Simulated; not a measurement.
# CdNi3N (Pm-3m): following an unstable mode

Wanted: the energy along a soft mode of CdNi3N (Pm-3m) and the structure at the end.

Calculated with an electronic-structure code; DFT PBEsol, scalar-relativistic, plane waves, PAW; PAW set soft_1.

## (1) Starting point

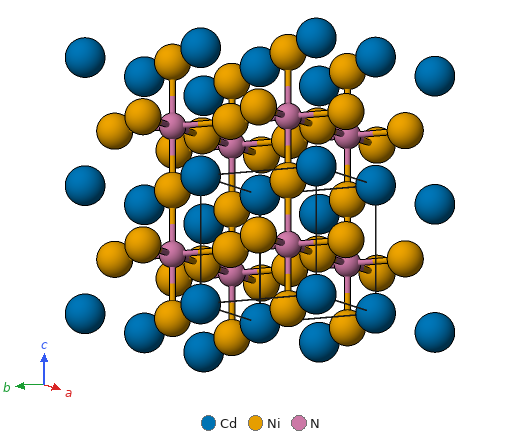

The starting structure, seen from a free direction (cadmium blue, nickel orange, nitrogen pink). 2×2×2 cells are drawn. Some periodic images of atoms are drawn too.

Coordinates:

```cif
data_structure
_symmetry_space_group_name_H-M 'Pm-3m'
_symmetry_Int_Tables_number 221
_cell_length_a 3.7970
_cell_length_b 3.7970
_cell_length_c 3.7970
_cell_angle_alpha 90.000
_cell_angle_beta 90.000
_cell_angle_gamma 90.000
_cell_volume 54.74
loop_
_atom_site_label
_atom_site_type_symbol
_atom_site_symmetry_multiplicity
_atom_site_Wyckoff_symbol
_atom_site_fract_x
_atom_site_fract_y
_atom_site_fract_z
_atom_site_occupancy
Cd1 Cd 1 a 0.00000 0.00000 0.00000 1
Ni1 Ni 3 c 0.00000 0.50000 0.50000 1
N1 N 1 b 0.50000 0.50000 0.50000 1
```

## (2) Response at finite wavevector

The cell comes from relaxations at this level that are not shown. Stability and thermal properties need the whole zone. Linear response on a 2×2×2 q mesh gives force constants as far as a supercell of that size would.

Contents of input.yaml:

```yaml
crystal:
  lattice:
    - [3.7969817204, 0.0, 0.0]
    - [0.0, 3.7969817204, 0.0]
    - [0.0, 0.0, 3.7969817204]
  atoms:
    - { symbol: Cd, position: [0.0, 0.0, 0.0] }
    - { symbol: Ni, position: [0.0, 0.5, 0.5] }
    - { symbol: Ni, position: [0.5, 0.0, 0.5] }
    - { symbol: Ni, position: [0.5, 0.5, 0.0] }
    - { symbol: "N", position: [0.5, 0.5, 0.5] }
kpoints:
  mp_grid: { grid: [12, 12, 12] }
hamiltonian:
  xc: pbesol
  pseudopotentials: { kind: paw, paw: { folder: soft_1 }, xc_functional: pbe }
scf:
  occupations: { method: methfessel_paxton, width: 0.2 }
output:
  eigenvalues: true
phonons:
  method: dfpt
  qmesh: [2, 2, 2]
  temperatures: { t_max: 1000, t_step: 50 }
  qpath:
    path:
      - [[0.0, 0.0, 0.0], [0.0, 0.5, 0.0], [0.5, 0.5, 0.0], [0.0, 0.0, 0.0], [0.5, 0.5, 0.5], [0.0, 0.5, 0.0]]
      - [[0.5, 0.5, 0.5], [0.5, 0.5, 0.0]]
    npoints: 10
```

On the command line:

```sh
$ dft run input.yaml --threads 4 --pin off --max-ram 10240MiB --backend cpu --events-out ev --progress --plain --runs-dir out
```

Numbers of over 12 decimals in the logs are rounded to 6 here.

The program printed:

```text
Engine: dft, aarch64-unknown-linux-gnu
Pseudopotentials: kind: paw
Pseudopotential: Cd, paw, valence charge 20, recommended cutoff 420 eV (normal), soft_1/Cd.paw
Pseudopotential: Ni, paw, valence charge 18, recommended cutoff 420 eV (normal), soft_1/Ni.paw
Pseudopotential: N, paw, valence charge 5, recommended cutoff 420 eV (normal), soft_1/N.paw
Functional definition: PBEsol
  exchange = pbesol_x
  correlation = pbesol_c
Crystal: 5 atoms, lattice volume = 54.741 Å³
Basis set: ecut = 420 eV, 1045 PW (Γ), exchange–correlation on 54×54×54 points (8 copies of the dense FFT grid, shifted against one another)
Bands: 48, of which v1, the nominal top of the filled ones, is band 40 counted from 1 (39 counted from 0)
Symmetry: 48 space group operations
k-points: 84 of 1728
Non-local potential: Cd, projectors of the file, l = 0: 3, l = 1: 2, l = 2: 2, l = 3: 1
Non-local potential: Ni, projectors of the file, l = 0: 3, l = 1: 2, l = 2: 3, l = 3: 1
Non-local potential: N, projectors of the file, l = 0: 2, l = 1: 2, l = 2: 1
PAW form: soft (Blöchl's): semilocal exchange-correlation on the pseudo side does not see the compensation charge
PAW frozen core: Cd, regenerated for the run's functional, and the local potential with it (the file was generated under x = pbe(κ = 0.804, μ = 0.219515), c = pbe(β = 0.066725))
PAW frozen core: Ni, regenerated for the run's functional, and the local potential with it (the file was generated under x = pbe(κ = 0.804, μ = 0.219515), c = pbe(β = 0.066725))
PAW frozen core: N, regenerated for the run's functional, and the local potential with it (the file was generated under x = pbe(κ = 0.804, μ = 0.219515), c = pbe(β = 0.066725))
PAW one-centre angular grid: Cd, 590 points (default); XC on 64 Gauss nodes
PAW one-centre angular grid: Ni, 590 points (default); XC on 64 Gauss nodes
PAW one-centre angular grid: N, 110 points (default); XC on 64 Gauss nodes
Initial density: superposition of atomic densities (chi_scale 0.1, normalization cell, long waves kept (reshape's long-wave potential 0.01 eV rms))
Initial wavefunctions: pseudopotential atomic-orbital guess
Functional: x = pbesol(κ = 0.804, μ = 0.123457), c = pbesol(β = 0.046)
SCF iter   1: F=—  HF=-25979.378728 eV  |F-HF|=—  |Δ(HF+E_count)|=         —  Δρ=1.12e-1  dr2=5.22e0  ethr=3.10e-3  ⟨swp⟩=5.7  Hψ=12681  notcnv=0
preconditioner: auto → Kerker (q_TF=auto, 2.900 Å⁻¹)  [metal: Δε(μ)=0.011 eV  Ē_g=10.371 eV  σ=0.200 eV  W_gap=0.04  n_scr=26 (ndim 8)  ℏωp=34.4 eV  f_vac=0.000  D(μ)=2.18/eV (n_scr^D=18)]
SCF iter   2: F=—  HF=-25978.597344 eV  |F-HF|=—  |Δ(HF+E_count)|=   7.81e-1  S|Δr|=    0.00e0  Δρ=4.86e-2  dr2=1.18e0  ethr=3.10e-3  ⟨swp⟩=2.1  Hψ=5683  notcnv=0  defer=208
SCF iter   3: F=—  HF=-25978.310985 eV  |F-HF|=—  |Δ(HF+E_count)|=   2.86e-1  S|Δr|=    0.00e0  Δρ=1.62e-2  dr2=1.67e-1  ethr=1.50e-3  ⟨swp⟩=2.0  Hψ=5479  notcnv=0  defer=208
SCF iter   4: F=—  HF=-25978.281106 eV  |F-HF|=—  |Δ(HF+E_count)|=   2.99e-2  S|Δr|=    0.00e0  Δρ=4.73e-3  dr2=7.12e-3  ethr=2.11e-4  ⟨swp⟩=1.0  Hψ=4716  notcnv=0  defer=202
SCF iter   5: F=—  HF=-25978.281731 eV  |F-HF|=—  |Δ(HF+E_count)|=   6.25e-4  S|Δr|=    0.00e0  Δρ=9.47e-4  dr2=5.70e-4  ethr=9.01e-6  ⟨swp⟩=2.0  Hψ=7154  notcnv=0  defer=202
SCF iter   6: F=—  HF=-25978.281559 eV  |F-HF|=—  |Δ(HF+E_count)|=   1.72e-4  S|Δr|=    0.00e0  Δρ=3.22e-4  dr2=5.07e-5  ethr=7.21e-7  ⟨swp⟩=2.0  Hψ=5664  notcnv=0  defer=202
SCF iter   7: F=—  HF=-25978.281569 eV  |F-HF|=—  |Δ(HF+E_count)|=   9.94e-6  S|Δr|=    0.00e0  Δρ=1.04e-4  dr2=8.31e-6  ethr=6.42e-8  ⟨swp⟩=2.5  Hψ=6768  notcnv=0  defer=202
SCF iter   8: F=—  HF=-25978.281551 eV  |F-HF|=—  |Δ(HF+E_count)|=   1.80e-5  S|Δr|=    0.00e0  Δρ=3.57e-5  dr2=5.33e-7  ethr=1.05e-8  ⟨swp⟩=2.0  Hψ=5245  notcnv=0  defer=202
SCF iter   9: F=—  HF=-25978.281553 eV  |F-HF|=—  |Δ(HF+E_count)|=   1.50e-6  S|Δr|=    0.00e0  Δρ=1.51e-5  dr2=1.30e-7  ethr=6.74e-10  ⟨swp⟩=2.0  Hψ=6109  notcnv=0  defer=202
SCF iter  10: F=—  HF=-25978.281553 eV  |F-HF|=—  |Δ(HF+E_count)|=   3.66e-8  S|Δr|=    0.00e0  Δρ=2.51e-6  dr2=3.95e-9  ethr=1.65e-10  ⟨swp⟩=2.0  Hψ=5451  notcnv=0  defer=202
SCF iter  11: F=—  HF=-25978.281553 eV  |F-HF|=—  |Δ(HF+E_count)|=   1.31e-9  S|Δr|=    0.00e0  Δρ=1.28e-6  dr2=1.03e-9  ethr=5.00e-12  ⟨swp⟩=2.0  Hψ=7046  notcnv=0  defer=202
SCF iter  12: F=—  HF=-25978.281553 eV  |F-HF|=—  |Δ(HF+E_count)|=  1.46e-10  S|Δr|=    0.00e0  Δρ=4.48e-7  dr2=9.93e-11  ethr=1.31e-12  ⟨swp⟩=2.0  Hψ=4556  notcnv=0  defer=202
SCF iter  13: F=—  HF=-25978.281553 eV  |F-HF|=—  |Δ(HF+E_count)|=  3.27e-11  S|Δr|=    0.00e0  Δρ=1.62e-7  dr2=1.51e-11  ethr=1.00e-12  ⟨swp⟩=1.0  Hψ=3825  notcnv=0  defer=202
SCF iter  14: F=-25978.281553 eV  HF=-25978.281553 eV  |F-HF|=0.00e0  |Δ(HF+E_count)|=  3.64e-12  S|Δr|=    0.00e0  Δρ=3.58e-8  dr2=5.34e-13  ethr=1.00e-12  ⟨swp⟩=10.6  Hψ=20620  notcnv=0
SCF 1 converged in 14 iterations: F = -25978.281553 eV  dr2 = 5.34e-13
  greatest PAW one-centre occupation: 1.001 electrons in one spin orbital (limit 2), on the Ni atom at site 1 (counted from 0), in its partial waves of l = 1
phonons: the bands overlap, so this run is a metal and interpolates without the dipole-dipole term. If the crystal is really an insulator or semiconductor, its LO-TO splitting is missing
NSCF: frozen V_eff on 84 k-points
WARN: eigensolver did not converge (k=62): 1 band(s) unlocked after 20 sweeps at ethr=1.66e-12 eV (storage-precision floor; scheduled 1.00e-12 eV) (lowest unlocked band 47, counted from 0; max residual 6.32e-5 eV among the unlocked bands, 6.32e-5 eV over every band; other slots of this pass that fall short are told together in one closing line; warning suppressed until the next SCF loop or pass starts)
WARN: eigensolver did not converge in 2 slots of this pass, the one above among them; of largest residual over every band (k=62): 1 band(s) unlocked (lowest unlocked band 47, counted from 0; max residual 6.32e-5 eV among the unlocked bands, 6.32e-5 eV over every band); of lowest unlocked band (k=62): band 47
NSCF: frozen V_eff on 343 k-points
DFPT response loops at q = (0, 0, 0) (fractional): preconditioner auto → Kerker (q_TF=auto, 2.900 Å⁻¹) (partly filled bands, converged f_vac=0.000); β = 1.00, the filter's whole step (`scf.mixing.beta` (0.50) is not read by the response loops under this deck's `scf.mixing.preconditioner`; to damp them name `kerker` or `kerker_dos`, under which they read `scf.mixing.beta`, and type it under 1.00, their step now; both keys bind the ground state too); Broyden in place of MSR1
NSCF: frozen V_eff on 686 k-points
DFPT response loops at q = (0, 0, -0.5) (fractional): mixed as the last ones told, above
NSCF: frozen V_eff on 686 k-points
DFPT response loops at q = (0, -0.5, -0.5) (fractional): mixed as the last ones told, above
NSCF: frozen V_eff on 686 k-points
DFPT response loops at q = (-0.5, -0.5, -0.5) (fractional): mixed as the last ones told, above
SCF converged after 14 iterations
Stability not checked: this state was not tested for a lower state beside it, because cold or Methfessel-Paxton smearing, or corrected tetrahedra, fill the levels in a way that the test cannot read (fill_not_monotonic; see scf.lower_state_search)
Free energy (F): -25978.281553 eV
Harris-Foulkes:  -25978.281553 eV  (|F-HF|=0.00e0)
Internal energy: -25978.291771 eV  (E = F + TS)
E sigma→0 (E₀):  -25978.284107 eV
Entropy (-TS):   0.010218 eV (2.044 meV/atom)
Fermi energy:    18.008098 eV
--- Per-component energies (eV) ---
  E_band       = -1142.387970
  E_kinetic    = 1594.474057
  E_local      = -11255.540164  (includes V_loc(G=0)·N_el)
  E_nonlocal   = -184.764953
  E_hartree    = 5893.266807
  E_xc         = -552.606105
  E_vxc        = -709.158828  (∫ρ·V_xc dr)
  E_paw        = -9022.593517  (= ΣΔE_a)
  E_vpaw       = -2373.935561  (= ΣTr[D̂ρ^β])
  E_aug_tail   = 0.003832  (compensation charges beyond the density's cutoff)
  E_ewald      = -12451.493656
  E_core_change = 0.961927  (= ΣΔE_core)
  E_smearing   = 0.010218  (= −TS)
  E_closure    = -0.000000  (closes the sum)
  Σ components = -25978.281553   (vs F -25978.281553, Δ=0.00e0)
--- Band table (eV; the first three rows and the last of 84) ---
  k-point 0: bands = [... 36 lower, 17.3796, 17.3796, 17.3796, 17.6045, 19.4638, 21.8793, 21.8793, 21.8793, ... 4 higher]
  k-point 1: bands = [... 36 lower, 17.3797, 17.3830, 17.3830, 17.5792, 19.5134, 21.4854, 21.9750, 21.9750, ... 4 higher]
  k-point 2: bands = [... 36 lower, 17.3798, 17.3939, 17.3939, 17.5047, 19.6523, 20.8327, 22.2343, 22.2343, ... 4 higher]
  k-point 83: bands = [... 36 lower, 17.0977, 17.4091, 17.4091, 17.4091, 19.1065, 19.1065, 19.1065, 21.2502, ... 4 higher]
--- Phonons (Γ-DFPT): 4 representative perturbations + reference (Σ response iterations 16) ---
  ASR residual: 1.199e-5 → 0.000e0 eV/Å²; symmetrization residual: 4.734e-6 eV/Å²
  ASR residual per site (eV/Å²): 4.58e-6 1.19e-5 1.19e-5 1.19e-5 1.20e-5
  Γ frequencies (cm⁻¹): 0.00 0.00 0.00 151.95 151.95 151.95 178.99 178.99 178.99 230.50 230.50 230.50 524.54 524.54 524.54
--- Phonons (arbitrary-q DFPT): 4 irreducible q on the 2×2×2 mesh ---
  q = [0.0000, 0.0000, 0.0000] (star 1, of the zone-centre solve; hermiticity 6.76e-7, symmetrization 2.82e-12): -0.00 -0.00 0.00 151.95 151.95 151.95 178.99 178.99 178.99 230.50 230.50 230.50 524.54 524.54 524.54
  q = [0.0000, 0.0000, -0.5000] (star 3, 9 solved perturbations in 2646 linear systems a pass and spin channel, the states on 343 of 1728 k-point pairs; hermiticity 1.85e-7, symmetrization 2.45e-12): 100.42 100.42 119.96 119.96 140.35 148.55 178.19 189.74 189.74 198.23 198.23 259.96 526.06 526.06 591.17
  q = [0.0000, -0.5000, -0.5000] (star 3, 9 solved perturbations in 2646 linear systems a pass and spin channel, the states on 343 of 1728 k-point pairs; hermiticity 3.74e-7, symmetrization 3.54e-13): 88.47 88.47 127.83 127.83 142.32 149.01 156.41 177.46 189.48 189.48 217.13 298.35 522.29 580.86 580.86
  q = [-0.5000, -0.5000, -0.5000] (star 1, 4 solved perturbations in 931 linear systems a pass and spin channel, the states on 343 of 1728 k-point pairs; hermiticity 1.70e-7, symmetrization 9.48e-12): -58.09 -58.09 -58.09 157.99 157.99 157.99 193.94 193.94 193.94 226.14 226.14 333.21 588.55 588.55 588.55
  sum rule: each row above includes the acoustic sum rule's correction from the zone centre's row sums; it moved no ω² by more than (0.48 cm⁻¹)²
  mesh force constants: q→R imaginary residual 8.74e-18; ASR residual 1.199e-5 → 0.000e0 eV/Å²; symmetrization residual 1.776e-14 eV/Å²
  interpolated dispersion: 62 rows × 15 modes
  density of states and harmonic sums: on the 16×16×16 q-mesh, interpolated from the force constants of a 2×2×2 supercell (no non-analytic term)
  largest difference from the sums on the solved wave vectors: F 1.47e-1 eV, S 2.04e-4 and C_V 5.67e-5 eV/K
  zero-point energy: 0.223533 eV/cell   skipped modes (ω ≤ 0): 32, of them read as no rigid motion or as one in doubt: 29 (9.155e-2 modes/cell left out, lowest -58.09 cm⁻¹)   left out of the sums: 6.15e-3 of the cell's modes: C_V's classical limit lies that fraction below 3 k_B per atom; for a crystal, a wire or a layer, F and S can be off by more, and a phonons.interpolated_qmesh denser along its periods is the remedy for the sampling
```

Wall time 9.8 min (4 threads of Arm Neoverse V2, shared host); peak memory 2.4 GiB; 38 min of CPU time.

Reading the cycles: dr2 is the Hartree energy of the density residual (eV), the measure of convergence; HF is the Harris–Foulkes estimate of the energy, which meets the free energy F at convergence.

This run has no spin polarisation, although Ni can carry a moment.

Numbers from this step:

```yaml
volume_per_atom: 10.95 Å³
gap_on_the_k_mesh: 0 eV
sum_rule_residual_before_enforcement: 1.20e-5 eV/Å²
lowest_frequency_on_the_path: -58.09 cm⁻¹
point_group: m-3m
highest_frequency_on_the_path_or_at_a_solved_wavevector: 591.2 cm⁻¹
highest_optical_mode_at_the_zone_centre_no_lo_to_term: 524.5 cm⁻¹
lowest_optical_zone_centre_mode: 151.9 cm⁻¹
lowest_mode_on_the_q_mesh_acoustic_modes_at_gamma_apart: -58.09 cm⁻¹
```

Frequencies (cm⁻¹) solved at each irreducible wavevector; negative means imaginary. Frequencies by wavevector, by row:

```tsv
q in reciprocal lattice units	star	mode 1	mode 2	mode 3	mode 4	mode 13	mode 14	mode 15
0 0 0	1	0	0	0	151.9	524.5	524.5	524.5
0 0 -0.5	3	100.4	100.4	120	120	526.1	526.1	591.2
0 -0.5 -0.5	3	88.5	88.5	127.8	127.8	522.3	580.9	580.9
-0.5 -0.5 -0.5	1	-58.1	-58.1	-58.1	158	588.5	588.5	588.5
```

Interpolated from a 2×2×2 q mesh, rough between the solved points. Phonon branches along the path, in cm⁻¹:

```tsv
point	branch 1	branch 2	branch 3	branch 4	branch 12	branch 13	branch 14	branch 15
Γ	0	0	0	152	230	524	524	524
X	100	100	120	120	260	526	526	591
M	88	88	128	128	298	522	581	581
Γ	0	0	0	152	230	524	524	524
R	-58	-58	-58	158	333	588	588	588
X	100	100	120	120	260	526	526	591
jump to R	-58	-58	-58	158	333	588	588	588
M	88	88	128	128	298	522	581	581
```

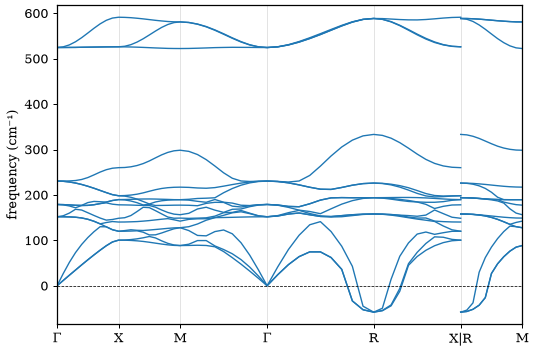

Phonon branches along the path.

Symmetry leaves 4 wavevectors to solve. The lowest mode among them, the acoustic zeros apart, lies at q = (-0.5, -0.5, -0.5) and is imaginary, 58.1i cm⁻¹, so the energy falls along it.

## (3) The mode frozen in, largest atomic shift 0 Å

The mode followed lies at q = (-0.5, -0.5, -0.5) with frequency 58.1i cm⁻¹ and is 3-fold degenerate, the softest among the wavevectors solved. At small amplitude the distorted cell has space group no. 139 by a symmetry search on the positions. The undistorted cell that holds it gives the zero of energy on the same k mesh.

System of this step: CdNi3N. It takes space group Pm-3m (No. 221, cubic). Conventional cell: a = 3.797 Å, b = 3.797 Å, c = 3.797 Å, α = 90.00°, β = 90.00°, γ = 90.00°. Nearest to Cd lie 12 Ni at 2.68 Å. Ni has 2 N at 1.90 Å nearest. Nearest to N lie 6 Ni at 1.90 Å. Farther neighbours and most contacts between anions are not listed.

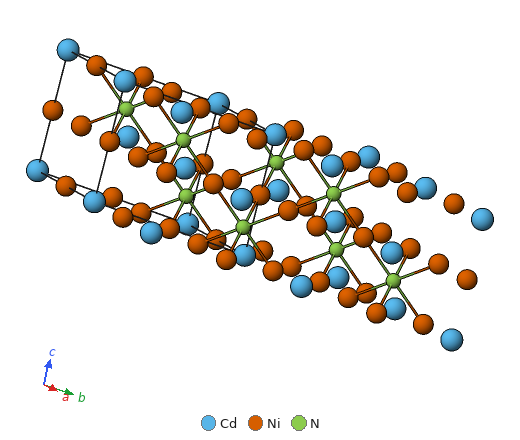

The cell of this step (cadmium blue, nickel orange, nitrogen green). Bonds to atoms that aren't drawn are left out. 2×2×1 cells are drawn. Some periodic images of atoms are drawn too.

Contents of input.yaml:

```yaml
crystal:
  lattice:
    - [3.7969817204, 3.7969817204, 0.0]
    - [3.7969817204, 0.0, 3.7969817204]
    - [3.7969817204, 0.0, -3.7969817204]
  atoms:
    - { symbol: Cd, position: [0.0, 0.0, 0.0] }
    - { symbol: Cd, position: [0.0, 0.5, 0.5] }
    - { symbol: Ni, position: [0.5, 0.0, 0.5] }
    - { symbol: Ni, position: [0.5, 0.5, 0.0] }
    - { symbol: Ni, position: [0.0, 0.0, 0.5] }
    - { symbol: Ni, position: [0.0, 0.5, 0.0] }
    - { symbol: Ni, position: [0.5, 0.0, 1.0] }
    - { symbol: Ni, position: [0.5, 0.5, 0.5] }
    - { symbol: "N", position: [0.5, 0.25, 0.75] }
    - { symbol: "N", position: [0.5, 0.75, 0.25] }
kpoints:
  mp_grid: { grid: [10, 10, 10] }
hamiltonian:
  xc: pbesol
  pseudopotentials: { kind: paw, paw: { folder: soft_1 }, xc_functional: pbe }
scf:
  occupations: { method: methfessel_paxton, width: 0.2 }
output:
  forces: true
  stress: true
  eigenvalues: true
```

The program printed:

```text
[...]
Crystal: 10 atoms, lattice volume = 109.483 Å³
Basis set: ecut = 420 eV, 2109 PW (Γ), exchange–correlation on 72×72×72 points (8 copies of the dense FFT grid, shifted against one another)
Bands: 95, of which v1, the nominal top of the filled ones, is band 79 counted from 1 (78 counted from 0)
Symmetry: 96 space group operations
[...]
k-points: 47 of 1000
[...]
k-point 0: bands = [... 75 lower, 17.3778, 17.4080, 17.4080, 17.4080, 17.6041, 19.1047, 19.1047, 19.1047, ... 12 higher]
  k-point 1: bands = [... 75 lower, 17.3958, 17.4101, 17.5634, 17.5634, 17.5793, 19.1530, 19.1530, 19.3090, ... 12 higher]
  k-point 2: bands = [... 75 lower, 17.4796, 17.4796, 17.5315, 17.8873, 17.8873, 19.3402, 19.3402, 19.6288, ... 12 higher]
  k-point 46: bands = [... 75 lower, 17.1519, 17.6758, 17.7769, 17.8055, 17.9707, 19.0230, 19.7778, 20.3644, ... 12 higher]
[key lines of the parts left out:]
SCF converged after 10 iterations
Free energy (F): -51956.562618 eV
Fermi energy:    18.003830 eV
P = ⅓ Tr σ = -0.0083 GPa (-0.083 kbar)
```

Elapsed: 8 s, on 4 threads; peak memory 0.75 GiB.

Numbers from this step:

| Item | Value |
| --- | --- |
| pressure | -0.008262 GPa |
| energy from the undistorted cell | 0 meV/atom |

The run ends at a pressure of -0.01 GPa.

## (4) The mode frozen in, largest atomic shift 0.04 Å

The atoms are moved along the unstable eigenvector, the largest shift by 0.04 Å, with the cell fixed.

input.yaml, the sections that differ from step 3:

```yaml
crystal:
  lattice:
    - [3.7969817204, 3.7969817204, 0.0]
    - [3.7969817204, 0.0, 3.7969817204]
    - [3.7969817204, 0.0, -3.7969817204]
  atoms:
    - { symbol: Cd, position: [0.0089062906, -0.0044531453, -0.0044531453] }
    - { symbol: Cd, position: [-0.0089062906, 0.5044531453, 0.5044531453] }
    - { symbol: Ni, position: [0.5, 0.0052673417, 0.4947326583] }
    - { symbol: Ni, position: [0.5, 0.4947326583, 0.0052673417] }
    - { symbol: Ni, position: [0.0, 0.0, 0.5] }
    - { symbol: Ni, position: [0.0, 0.5, 0.0] }
    - { symbol: Ni, position: [0.5, 0.0052673417, 1.0052673417] }
    - { symbol: Ni, position: [0.5, 0.4947326583, 0.4947326583] }
    - { symbol: "N", position: [0.5, 0.25, 0.75] }
    - { symbol: "N", position: [0.5, 0.75, 0.25] }
# kpoints, hamiltonian, scf, output: as in step 3
```

The program printed:

```text
[...]
Crystal: 10 atoms, lattice volume = 109.483 Å³
Basis set: ecut = 420 eV, 2109 PW (Γ), exchange–correlation on 72×72×72 points (8 copies of the dense FFT grid, shifted against one another)
Bands: 95, of which v1, the nominal top of the filled ones, is band 79 counted from 1 (78 counted from 0)
Symmetry: 16 space group operations
[...]
k-points: 102 of 1000
[...]
k-point 0: bands = [... 75 lower, 17.3840, 17.4010, 17.4010, 17.4122, 17.6033, 19.0926, 19.0926, 19.1037, ... 12 higher]
  k-point 1: bands = [... 75 lower, 17.4004, 17.4096, 17.5597, 17.5652, 17.5805, 19.1427, 19.1476, 19.3015, ... 12 higher]
  k-point 2: bands = [... 75 lower, 17.4763, 17.4835, 17.5308, 17.8864, 17.8882, 19.3332, 19.3346, 19.6200, ... 12 higher]
  k-point 101: bands = [... 75 lower, 17.4810, 17.4810, 17.8194, 17.8553, 17.8553, 18.1305, 19.6423, 20.4521, ... 12 higher]
[key lines of the parts left out:]
SCF converged after 10 iterations
Free energy (F): -51956.565336 eV
Fermi energy:    18.011388 eV
P = ⅓ Tr σ = -0.0098 GPa (-0.098 kbar)
```

The job ended after 18 s (4 threads; peak memory 1.1 GiB; 69 s of CPU time).

Numbers from this step:

| Property | Result |
| --- | --- |
| pressure | -0.009780 GPa |
| energy from the undistorted cell | -0.369 meV/atom |

The energy, extrapolated to zero smearing, is -0.37 meV/atom against the undistorted cell.

The run ends at a pressure of -0.01 GPa, with forces up to 0.047 eV/Å.

(Continued in part 2 of 3.)

[Logs are printed without paths, hosts, clocks, repeated set-up lines and the standing remarks that a program may print on its own settings, such as how far it seeks lower states.]

[Hosts, paths, dates, database ids (printed as entryN), source tags and the programs' standing remarks are cut or masked in the printed files.]
